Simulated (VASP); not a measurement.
# The crystal structure of VN

VN (space group Fm3̄m, No. 225), a = 4.076 Å. The picture shows the structure after relaxing cell and atoms with PBEsol in VASP.

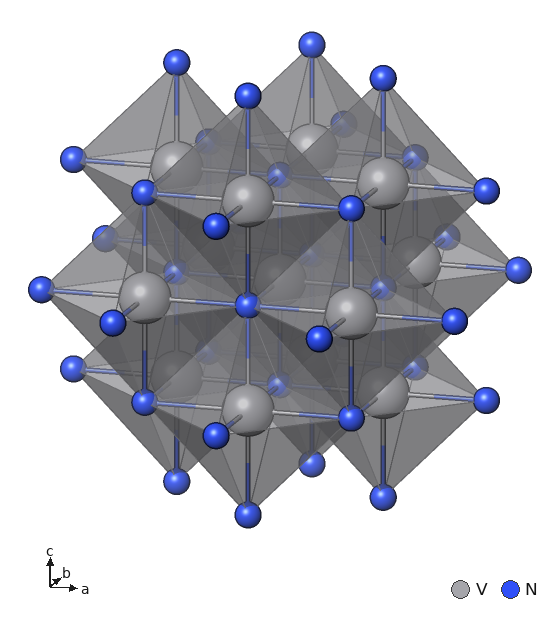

The V atoms sit inside the shaded polyhedra. Thin lines mark the conventional cell. Atoms beyond the cell are drawn where they complete the neighbours of those inside.

Each V has six N neighbours, 2.04 Å away, at the corners of a regular octahedron. The VN₆ octahedra share edges and corners with one another. Each N is bound to six V. The bonds link all atoms into one three-dimensional net.

The conventional cell holds 4 formula units in 67.7 Å³, which makes a density of 6.37 g/cm³.

The run (VASP, cell relaxation, PBEsol, spin-polarised, VN, 2 atoms, k-mesh 20×20×20, cutoff 520 eV) took 3.1 min on 4 MPI ranks of AMD EPYC 7R43 (Zen 3), shared host.
